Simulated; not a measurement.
# V₂O₅: what the fields show

```yaml
crystal:
  lattice:
    - [0.00000, 0.00000, -3.55500]
    - [-11.48000, 0.00000, 0.00000]
    - [0.00000, 4.36000, 0.00000]
  atoms:
    - { symbol: V, position: [0.00000, 0.85141, 0.11471] }
    - { symbol: V, position: [0.50000, 0.64859, 0.88529] }
    - { symbol: V, position: [0.00000, 0.14859, 0.11471] }
    - { symbol: V, position: [0.50000, 0.35141, 0.88529] }
    - { symbol: O, position: [0.99996, 0.00000, 0.00195] }
    - { symbol: O, position: [0.49996, 0.50000, 0.99805] }
    - { symbol: O, position: [0.00000, 0.85503, 0.47802] }
    - { symbol: O, position: [0.50000, 0.64497, 0.52198] }
    - { symbol: O, position: [0.00000, 0.14497, 0.47802] }
    - { symbol: O, position: [0.50000, 0.35503, 0.52198] }
    - { symbol: O, position: [0.49998, 0.81921, 0.00602] }
    - { symbol: O, position: [0.99998, 0.68079, 0.99398] }
    - { symbol: O, position: [0.49998, 0.18079, 0.00602] }
    - { symbol: O, position: [0.99998, 0.31921, 0.99398] }
```

Space group Pmmn; not relaxed (largest force 0.6 eV/Å); computed without spin polarisation.

Computed with DFT, r2SCAN, plane-wave PAW, default files, scalar-relativistic, frozen cores.

Core electrons are frozen (PAW), and the valence fields are smoothed inside the atomic spheres.

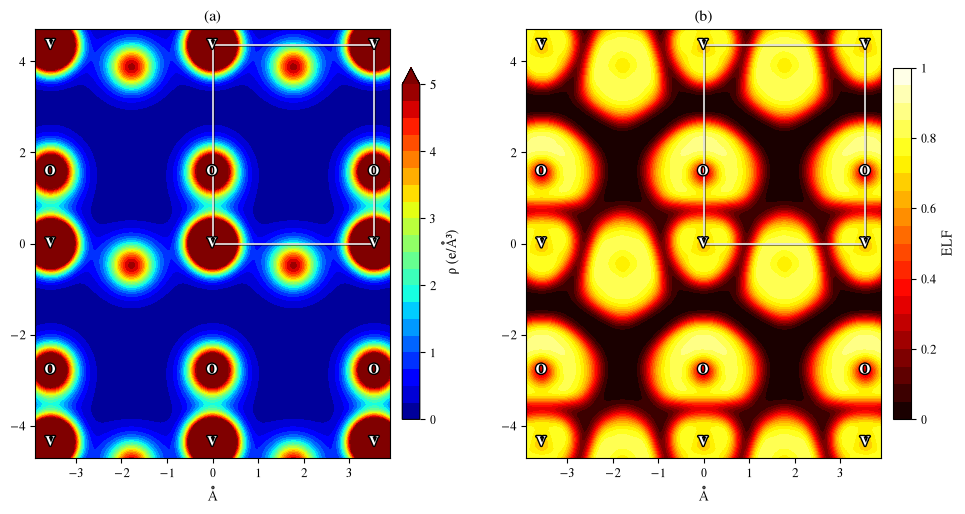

Figure 1. (a) valence charge density (pseudo); (b) electron localisation function on the (010) plane of the conventional cell.

Describe what can be read from this map.

Answer.
- Atoms in the plane: V and O.
- Atoms just off the plane (O, 0.4 Å away) can leave unmarked features too.
- V–O (1.58 Å): the density is about 2 e/Å³ at the midpoint; the ELF peaks at about 0.75 in the valence shell of O, 0.5 Å from its nucleus, and is about 0.35 at the midpoint.
- Between the atoms the lowest density in this plane is 0.02 e/Å³.
- The features right at V lie inside the PAW spheres, where the map follows smoothed inner orbitals and isn't to be read closely.

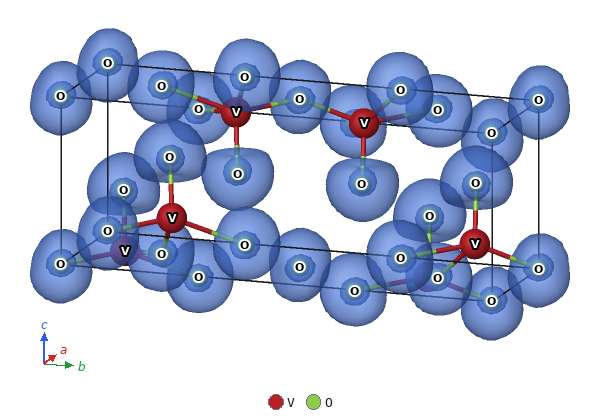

Figure 2. Isosurface of the electron localisation function at 0.7 (blue), seen at an oblique angle. Core shells and regions of very low density are left out. Sticks mark near contacts.

What do the ELF domains correspond to?

Answer. The surface consists of ten regions wrapped around O (the valence shell of each), counted in one cell of 14 atoms. Any copies at cell faces, edges or corners count once.


 V–O (1.78 Å): the ELF peaks at about 0.80 in the valence shell of O, 0.6 Å from its nucleus, and is about 0.25 at the midpoint (no shared electron pair shows on this line).

Does the calculation make it a metal, or give it a gap?

Answer. It is gapped, with a Kohn–Sham gap of 2.2 eV on the k-point mesh (the band edges may lie off the mesh, which would make the gap smaller).

Timing: the run behind this (14 atoms in its input) needed 23 s of wall time on one thread of AMD EPYC 9R45 (Zen 5), with a peak memory of 0.81 GiB. Command: `dft run input.yaml --threads 1 --pin off --max-ram 3072MiB --backend cpu --events-out ev --progress --plain --runs-dir out`. The host was shared, so the time is rough. The program was a development build.
